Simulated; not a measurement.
# Band structure of CdSe by LDA and r²SCAN

Cadmoselite (CdSe) (space group P6₃mc, No. 186), a = 4.300 Å and c = 7.020 Å. The same cell and path were run with LDA and r²SCAN. Each set has its zero at its own valence-band top.

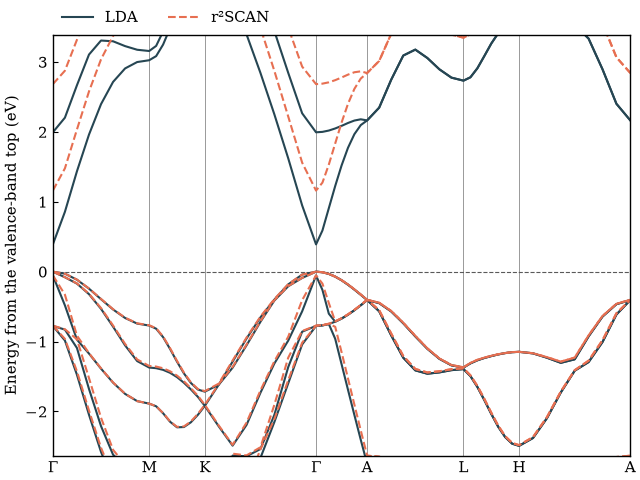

| functional | gap on the path (eV) | smallest vertical gap (eV) | valence top | conduction bottom |
| --- | --- | --- | --- | --- |
| LDA | 0.39 | 0.39 | Γ | Γ |
| r²SCAN | 1.16 | 1.16 | Γ | Γ |

r²SCAN gives the widest gap on this path, 1.16 eV, and LDA the narrowest, 0.39 eV: 0.77 eV apart. Both band edges stay at the same points. The run leaves out spin–orbit coupling, which splits some of these bands by up to a few tenths of an eV.

Values given without a source come from calculations.

Measured cost of the runs behind these results (SCF, dense-mesh levels and bands, from a saved state, CdSe, 4 atoms, k-mesh 9×9×6, dense mesh 18×18×8), all on 4 threads of Arm Neoverse V1, shared host:

| level | cutoff | wall time |
| --- | --- | --- |
| LDA | 420 eV | 35 s |
| r2SCAN | 500 eV | 52 s |

Each time is that of one step. Some steps read the files of earlier runs, which need not all be listed here.
